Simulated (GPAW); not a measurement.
Computed O K edges (GPAW, LDA (with +U on some cations), excited-electron core hole (neutral cell), supercells with 5.5 to 7.4 Å between holes, Gaussian full width 0.9 eV up to 4 eV, rising linearly to 3.5 eV at 25 eV, without spin-orbit coupling) of these absorbers are given in random order:
A. SrCrO3 (Pm-3m): 2 Cr at 1.95 Å (linear, site symmetry 4/mmm)
B. MnPbO3 (Pm-3m): 2 Mn at 1.96 Å (linear, site symmetry 4/mmm)
C. KBiO3 (Pm-3m): 2 Bi at 2.14 Å (linear, site symmetry 4/mmm)

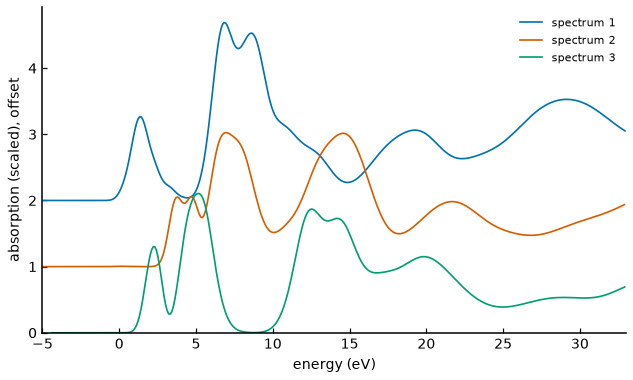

Energy from 522.3 eV of photon energy (total-energy differences, less 8.8 eV, the free-atom term for the hole's spin; none where the hole was spin-polarised); mean of 1 over the first 20 eV. In the free atom LDA prices this hole about 4 eV below PBE, which is itself good to a few eV.

Which spectrum belongs to which crystal?

Spectrum 1 is C (rising edge 522.9 eV, maxima 1.0 eV (1.27), 6.5 eV (2.69) and 8.3 eV (2.53) above its zero). Spectrum 2 is A (rising edge 525.6 eV, maxima 3.8 eV (1.05), 7.0 eV (2.02) and 14.6 eV (2.02) above its zero). Spectrum 3 is B (rising edge 523.9 eV, maxima 0.6 eV (1.30), 3.5 eV (2.11) and 10.9 eV (1.87) above its zero). After the best relative shift (up to 4 eV allowed) the most alike pair, MnPbO3 (Pm-3m) and SrCrO3 (Pm-3m), differs by 41 % r.m.s., the least alike, KBiO3 (Pm-3m) and SrCrO3 (Pm-3m), by 64 %. Between 0 and 20 eV on the axis shown, these two part most near 14.6 eV, where SrCrO3 (Pm-3m) is higher by 1.7. The rising edges span 2.7 eV, lowest for KBiO3 (Pm-3m).

The hole lies in one spin channel, while the script sums the empty states of both and takes the lower zero; where the two channels are split, this blurs and shifts the curve. The spins start antiferromagnetically in a simple order, which needn't be the measured one; gap and edge can depend on it. Lifetime broadening is put in by hand, and intensities beyond about 20 eV depend on it. Meshes are coarse enough for small ripples in SrCrO3 (Pm-3m) and MnPbO3 (Pm-3m). No gap over 0.35 eV is found on the unit cell's mesh (right for a metal, a fault of the functional for a small-gap or correlated insulator) in SrCrO3 (Pm-3m), MnPbO3 (Pm-3m) and KBiO3 (Pm-3m). Some cells keep the holes under 6.5 Å apart, so shapes are probably not fully converged. The structures are entries of the Materials Project (computed), used as given.

Wall times in the study that this comes from, which may hold more runs than are used here (GPAW, cutoff 500 eV), on shared hosts:

| run | level | formula | atoms | k-mesh | spectrum's k-mesh | empty bands | core hole | hardware | wall time |
| --- | --- | --- | --- | --- | --- | --- | --- | --- | --- |
| SCF | LDA | KBiO3 | 5 | 6×6×6 | – | – | – | 4 MPI ranks of Arm Neoverse V2 | 12 s |
| SCF | LDA | KBiO3 | 20 | 4×4×4 | – | – | – | 4 MPI ranks of Arm Neoverse V2 | 2.1 min |
| core-level spectrum | LDA | KBiO3 | 20 | 4×4×4 | 5×5×5 | 189 | XCH | 4 MPI ranks of Arm Neoverse V2 | 12 min |
| SCF | LDA, spin-polarised | MnPbO3 | 10 | 5×5×5 | – | – | – | 4 MPI ranks of Arm Neoverse V2 | 2 min |
| SCF | LDA, spin-polarised | MnPbO3 | 10 | 4×4×4 | – | – | – | 4 MPI ranks of Arm Neoverse V2 | 2.1 min |
| core-level spectrum | LDA, spin-polarised | MnPbO3 | 10 | 4×4×4 | 5×5×5 | 84 | XCH | 4 MPI ranks of Arm Neoverse V2 | 7.9 min |
| SCF | LDA+U, spin-polarised | SrCrO3 | 10 | 5×5×5 | – | – | – | 4 MPI ranks of Arm Neoverse V1 | 2.1 min |
| SCF | LDA+U, spin-polarised | SrCrO3 | 10 | 4×4×4 | – | – | – | 4 MPI ranks of Arm Neoverse V1 | 90 s |
| core-level spectrum | LDA+U, spin-polarised | SrCrO3 | 10 | 4×4×4 | 5×5×5 | 83 | XCH | 4 MPI ranks of Arm Neoverse V1 | 3 min |

[Hosts, paths, dates, database ids (printed as entryN), source tags and the programs' standing remarks are cut or masked in the printed files.]
